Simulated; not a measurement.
# WGe+ (doublet): correlated methods under varied settings

Aim: run WGe+ (doublet) at one geometry under a spread of methods and options, and see what each costs and gives.

Method: the settings change from run to run; program: unnamed code, Gaussian basis.

7 further runs of the same task are left out: 4 that didn't finish, 3 set aside as unsound or not needed.

**1. The system**

The geometry is a PBE0/def2-TZVP stationary point (not a proven minimum). No spin-orbit coupling is included. Elements past krypton take def2 core potentials. The filled d shell of Ge may be among the frozen orbitals whatever the setting's name suggests; the logs give the count.

2 atoms, charge 1, spin multiplicity 2.

Atoms are counted from 1 here; the program's logs count them from 0.

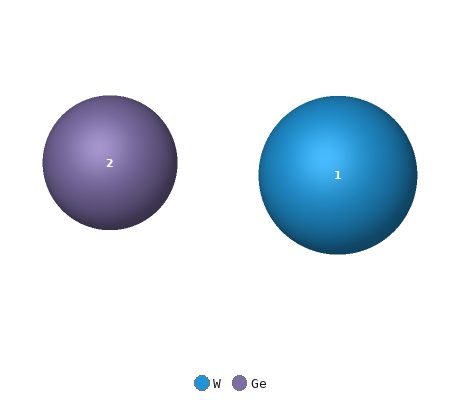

The structure; tungsten blue, germanium purple; atoms are numbered from 1 in the order of the file.

**2. CCSD on UHF/def2-SVP**

File in.yaml:

```yaml
crystal:
  periodic: [false, false, false]
  atoms:
    - {symbol: W, position_ang: [0.000000, 0.000000, 0.000000]}
    - {symbol: Ge, position_ang: [0.000000, 0.000000, 2.449800]}
basis:
  gaussian: {orbitals: def2-SVP}
total_charge: 1
magnetization: {spin_polarized: true, initial_magnetization: 1}
correlation: {method: ccsd, electrons: outside_noble_gas}
scf: {omitted_lower_state_checks: [cluster_reference]}
```

Launch:

```sh
$ dft run in.yaml --threads 1 --pin off --events-out ev --progress --plain --max-ram 2393MiB
```

What it wrote, cut to the lines that bear on the results:

```text
Functional definition: HF
  name "HF"
  cite "Fock, Z. Phys. 61, 126 (1930) doi:10.1007/BF01340294"
  parent pbe
[...]
630 factors; integrals over basis functions are off by at most 4.1e-4 eV
[...]
mean field -58263.29174728 eV, -2141.1364794348 hartree, gradient 3.0e-6 eV, S^2 3.500729; 40 other end points of the search recorded, 0 dependent functions left out
18 core orbitals not correlated: weight in the atoms' cores, before any rotation towards them, 0.999 or more for the frozen orbitals, at most 0.000 for the correlated occupied ones
reference -58263.29174728 eV, -2141.1364794348 hartree; 5, 4 occupied and 41, 42 virtual orbitals, 630 factors
second order -3.16005173 eV of doubles, -0.00000000 eV of singles
cycle   1  -3.48829329 eV  change   -3.3e-1 eV  update   1.2e-1
[...]
cycle  43  -4.20318698 eV  change    4.6e-6 eV  update   2.0e-6
WARN: the results are in doubt because among natural orbitals the method converges to other amplitudes
Total energy: -58267.49493426 eV, -2141.2909437074 hartree
In doubt: among natural orbitals the method converges to other amplitudes
Checks for a lower state left out: cluster_reference
```

Wall time 48 s (1 thread of Arm Neoverse V2, shared host).

From the report: ⟨S²⟩ of the determinant 3.501 (pure doublet: 0.75); correlation -4.2032 eV; T1 0.117; largest double amplitude 0.10. The determinant is far from a pure spin state, so its energy mixes those of several spin states (harmless only where they are near-degenerate, as at dissociation). The program marks this result as in doubt; its last lines say why.

**3. MP2 on UHF/def2-SVP**

in.yaml: that of step 2 with these lines changed.

```diff
@@ -9,3 +9,3 @@
 magnetization: {spin_polarized: true, initial_magnetization: 1}
-correlation: {method: ccsd, electrons: outside_noble_gas}
-scf: {omitted_lower_state_checks: [cluster_reference]}
+correlation: {method: mp2, electrons: outside_noble_gas}
+output: {forces: true}
```

Same command.

What it wrote, cut to the lines that bear on the results:

```text
Functional definition: HF
  name "HF"
  cite "Fock, Z. Phys. 61, 126 (1930) doi:10.1007/BF01340294"
  parent pbe
[...]
630 factors; integrals over basis functions are off by at most 4.1e-4 eV
[...]
mean field -58263.29174728 eV, -2141.1364794348 hartree, gradient 3.0e-6 eV, S^2 3.500729; 40 other end points of the search recorded, 0 dependent functions left out
18 core orbitals not correlated: weight in the atoms' cores, before any rotation towards them, 0.999 or more for the frozen orbitals, at most 0.000 for the correlated occupied ones
reference -58263.29174728 eV, -2141.1364794348 hartree; 5, 4 occupied and 41, 42 virtual orbitals, 630 factors
second order -3.16005173 eV of doubles, -0.00000000 eV of singles
[...]
Total energy: -58266.45179900 eV, -2141.2526091939 hartree
Atom 0 at     0.000000     0.000000     0.000000 Å, force     0.000000    -0.000000     0.661729 eV/Å
Atom 1 at     0.000000     0.000000     2.449800 Å, force    -0.000000     0.000000    -0.661729 eV/Å
Dipole moment:     0.028061    -0.000000    -0.192651 e Å
```

Run time: 48 s. Hardware: 1 thread of Arm Neoverse V2, shared host.

From the report: ⟨S²⟩ of the determinant 3.501 (pure doublet: 0.75). The determinant is far from a pure spin state, so its energy mixes those of several spin states (harmless only where they are near-degenerate, as at dissociation).

**4. BCCD/def2-mTZVP**

File in.yaml:

```yaml
crystal:
  periodic: [false, false, false]
  atoms:
    - {symbol: W, position_ang: [0.000000, 0.000000, 0.000000]}
    - {symbol: Ge, position_ang: [0.000000, 0.000000, 2.449800]}
basis:
  gaussian: {orbitals: def2-mTZVP}
total_charge: 1
magnetization: {spin_polarized: false, initial_magnetization: 1}
hamiltonian: {xc: {name: B3LYP}}
correlation: {method: bccd, electrons: outside_noble_gas}
output: {forces: true}
```

Same command.

What it wrote, cut to the lines that bear on the results:

```text
Functional definition: B3LYP
  name "B3LYP"
  cite "Stephens, Devlin, Chabalowski & Frisch, J. Phys. Chem. 98, 11623 (1994) doi:10.1021/j100096a001"
  cite "Becke, Phys. Rev. A 38, 3098 (1988) doi:10.1103/PhysRevA.38.3098"
  cite "Lee, Yang & Parr, Phys. Rev. B 37, 785 (1988) doi:10.1103/PhysRevB.37.785"
  cite "Vosko, Wilk & Nusair, Can. J. Phys. 58, 1200 (1980) doi:10.1139/p80-159"
[...]
748 factors; integrals over basis functions are off by at most 2.6e-4 eV
[...]
mean field -58332.81500433 eV, -2143.6914120070 hartree, gradient 1.3e-6 eV, S^2 0.750000; 6 other end points of the search recorded, 0 dependent functions left out
[...]
unrestricted determinant -58270.05642437 eV, -2141.3850767327 hartree, S^2 3.4559
18 core orbitals not correlated: weight in the atoms' cores, before any rotation towards them, 0.999 or more for the frozen orbitals, at most 0.000 for the correlated occupied ones
reference -58267.51745620 eV, -2141.2917713733 hartree; 5, 4 occupied and 49, 50 virtual orbitals, 748 factors
second order -5.25796721 eV of doubles, -0.27546470 eV of singles
cycle   1  -4.43675794 eV  change     1.1e0 eV  update   2.4e-1
[...]
cycle  47  -5.57754516 eV  change   -1.2e-7 eV  update   1.9e-7
[...]
Total energy: -58273.09500136 eV, -2141.4967423774 hartree
Atom 0 at     0.000000     0.000000     0.000000 Å, force     0.000000    -0.000000     1.279387 eV/Å
Atom 1 at     0.000000     0.000000     2.449800 Å, force    -0.000000     0.000000    -1.279387 eV/Å
Dipole moment:    -0.000000     0.000000    -0.252712 e Å
```

Run time: 45 s. Hardware: 1 thread of Arm Neoverse V2, shared host; peak memory 0.44 GiB.

From the report: correlation -5.5775 eV; largest double amplitude 0.11.

**5. BCCD on ROHF/def2-SVPD**

in.yaml: that of step 4 with these lines changed.

```diff
@@ -6,6 +6,5 @@
 basis:
-  gaussian: {orbitals: def2-mTZVP}
+  gaussian: {orbitals: def2-SVPD}
 total_charge: 1
 magnetization: {spin_polarized: false, initial_magnetization: 1}
-hamiltonian: {xc: {name: B3LYP}}
 correlation: {method: bccd, electrons: outside_noble_gas}
```

Launched as before.

What it wrote, cut to the lines that bear on the results:

```text
Functional definition: HF
  name "HF"
  cite "Fock, Z. Phys. 61, 126 (1930) doi:10.1007/BF01340294"
  parent pbe
[...]
686 factors; integrals over basis functions are off by at most 3.8e-4 eV
[...]
mean field -58261.61554549 eV, -2141.0748801553 hartree, gradient 2.8e-6 eV, S^2 0.750000; 32 other end points of the search recorded, 0 dependent functions left out
[...]
determinant -58261.61554549 eV, -2141.0748801553 hartree, with singles and doubles -58267.41596919 eV, -2141.2880417948 hartree
determinant -58261.15836292 eV, -2141.0580790060 hartree, with singles and doubles -58266.76576230 eV, -2141.2641471321 hartree
determinant -58261.15404126 eV, -2141.0579201879 hartree, with singles and doubles -58266.78203713 eV, -2141.2647452213 hartree
determinant -58261.13118681 eV, -2141.0570803023 hartree, with singles and doubles -58266.75300489 eV, -2141.2636783059 hartree
[...]
unrestricted determinant -58263.37811943 eV, -2141.1396535531 hartree, S^2 3.4850
18 core orbitals not correlated: weight in the atoms' cores, before any rotation towards them, 0.999 or more for the frozen orbitals, at most 0.000 for the correlated occupied ones
reference -58261.61554549 eV, -2141.0748801553 hartree; 5, 4 occupied and 50, 51 virtual orbitals, 686 factors
second order -5.21591981 eV of doubles, -0.00851455 eV of singles
cycle   1  -5.56084234 eV  change    2.8e-1 eV  update   1.1e-1
[...]
cycle  65  -5.83418229 eV  change   -3.0e-7 eV  update   1.2e-7
WARN: the results are in doubt because among natural orbitals full CI differs from the method by -0.152 eV
[...]
Total energy: -58267.44972777 eV, -2141.2892823997 hartree
Atom 0 at     0.000000     0.000000     0.000000 Å, force    -0.000000    -0.000001     1.425381 eV/Å
Atom 1 at     0.000000     0.000000     2.449800 Å, force     0.000000     0.000001    -1.425381 eV/Å
Dipole moment:     0.000000     0.000001    -0.110024 e Å
In doubt: among natural orbitals full CI differs from the method by -0.152 eV
```

Run time: 2.2 min. Hardware: 1 thread of Arm Neoverse V2, shared host; peak memory 0.37 GiB.

From the report: correlation -5.8342 eV; largest double amplitude 0.08. The program marks this result as in doubt; its last lines say why.

**6. MP2 on UHF/def2-SVP**

File in.yaml:

```yaml
crystal:
  periodic: [false, false, false]
  atoms:
    - {symbol: W, position_ang: [0.000000, 0.000000, 0.000000]}
    - {symbol: Ge, position_ang: [0.000000, 0.000000, 2.449800]}
basis:
  gaussian: {orbitals: def2-SVP, point_charges: [{charge: -0.50, position_ang: [3.568, 0.245, 0.056]}]}
total_charge: 1
magnetization: {spin_polarized: true, initial_magnetization: 1}
correlation: {method: mp2, electrons: outside_noble_gas}
output: {forces: true}
```

Same command.

What it wrote, cut to the lines that bear on the results:

```text
Functional definition: HF
  name "HF"
  cite "Fock, Z. Phys. 61, 126 (1930) doi:10.1007/BF01340294"
  parent pbe
[...]
630 factors; integrals over basis functions are off by at most 4.1e-4 eV
[...]
mean field -58265.36501804 eV, -2141.2126707302 hartree, gradient 2.0e-6 eV, S^2 3.376938; 22 other end points of the search recorded, 0 dependent functions left out
18 core orbitals not correlated: weight in the atoms' cores, before any rotation towards them, 0.999 or more for the frozen orbitals, at most 0.000 for the correlated occupied ones
reference -58265.36501804 eV, -2141.2126707302 hartree; 5, 4 occupied and 41, 42 virtual orbitals, 630 factors
second order -3.05634150 eV of doubles, -0.00000000 eV of singles
[...]
Total energy: -58268.42135954 eV, -2141.3249892086 hartree
Atom 0 at     0.000000     0.000000     0.000000 Å, force     0.661449     0.045419     1.092438 eV/Å
Atom 1 at     0.000000     0.000000     2.449800 Å, force    -0.069081    -0.004743    -1.035710 eV/Å
Dipole moment:     0.281879     0.019355    -0.367117 e Å
```

Wall time 37 s (1 thread of Arm Neoverse V2, shared host).

From the report: ⟨S²⟩ of the determinant 3.377 (pure doublet: 0.75). The determinant is far from a pure spin state, so its energy mixes those of several spin states (harmless only where they are near-degenerate, as at dissociation).

**7. HF/def2-SVP**

File in.yaml:

```yaml
crystal:
  periodic: [false, false, false]
  atoms:
    - {symbol: W, position_ang: [0.000000, 0.000000, 0.000000]}
    - {symbol: Ge, position_ang: [0.000000, 0.000000, 2.449800]}
basis:
  gaussian: {orbitals: def2-SVP}
total_charge: 1
magnetization: {spin_polarized: true, initial_magnetization: 1}
hamiltonian: {xc: hf}
scf: {lower_state_search: full}
output: {orbitals: {seedname: orbitals}}
```

Same command.

What it wrote, cut to the lines that bear on the results:

```text
Functional definition: HF
  name "HF"
  cite "Fock, Z. Phys. 61, 126 (1930) doi:10.1007/BF01340294"
  parent pbe
[...]
630 factors; integrals over basis functions are off by at most 4.1e-4 eV
[...]
mean field -58263.29174728 eV, -2141.1364794348 hartree, gradient 6.0e-6 eV, S^2 3.500727; 23 other end points of the search recorded, 0 dependent functions left out
reference -58263.29174728 eV, -2141.1364794348 hartree; 23, 22 occupied and 41, 42 virtual orbitals, 630 factors
Total energy: -58263.29174728 eV, -2141.1364794348 hartree
```

Wall time 31 s (1 thread of Arm Neoverse V2, shared host).

From the report: ⟨S²⟩ of the determinant 3.501 (pure doublet: 0.75). The determinant is far from a pure spin state, so its energy mixes those of several spin states (harmless only where they are near-degenerate, as at dissociation).

**8. The runs in one table**

 † marks a result that the program doubts.

| level | correlated | functions | energy (eV) | time |
| --- | --- | --- | --- | --- |
| CCSD on UHF/def2-SVP † | outside noble gas | 64 | -58267.4949 | 48 s |
| MP2 on UHF/def2-SVP | outside noble gas | 64 | -58266.4518 | 48 s |
| BCCD/def2-mTZVP (on B3LYP orbitals) | outside noble gas | 72 | -58273.0950 | 45 s |
| BCCD on ROHF/def2-SVPD † | outside noble gas | 73 | -58267.4497 | 2.2 min |
| MP2 on UHF/def2-SVP (beside a point charge) | outside noble gas | 64 | -58268.4214 | 37 s |
| HF/def2-SVP |  | 64 | -58263.2917 | 31 s |

**9. Summary of results**

```
quantity                              value
    runs                                  6
quickest                  HF/def2-SVP, 31 s
 slowest  BCCD on ROHF/def2-SVPD †, 2.2 min
```

In words: Total energies in different bases, with other cores or another treatment of relativity can't be set against each other. BCCD on ROHF/def2-SVPD † took 4 times as long as HF/def2-SVP; the jobs differ in more than the method.
